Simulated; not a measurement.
# How the atoms sit in PbMoO₄

Wulfenite (PbMoO₄) in the tetragonal space group I4₁/a; a = 5.371 Å and c = 11.712 Å. This is the relaxed structure, by LDA.

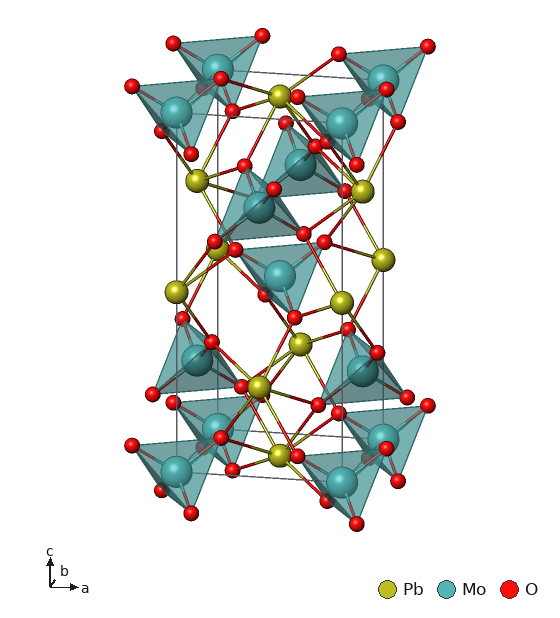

The Mo atoms sit inside the shaded polyhedra. The frame is the conventional cell. Atoms beyond the cell are drawn where they complete the neighbours of those inside.

Each Pb has eight O neighbours, 2.55–2.57 Å away. Around each Mo lie four O, at the corners of a tetrahedron, 1.77 Å away. No two MoO₄ tetrahedra have an atom in common. Each O is bound to one Mo and two Pb. The bonds link all atoms into one three-dimensional net.

With 4 formula units in a cell of 337.9 Å³ the density is 7.22 g/cm³. The relaxed cell's volume is 5.5 % smaller than the measured one.

Measured cost: 43 s on 4 threads of AMD EPYC 9R14 (Zen 4), shared host (cell relaxation, LDA, MoPbO4, 12 atoms, k-mesh 7×7×7, cutoff 420 eV).
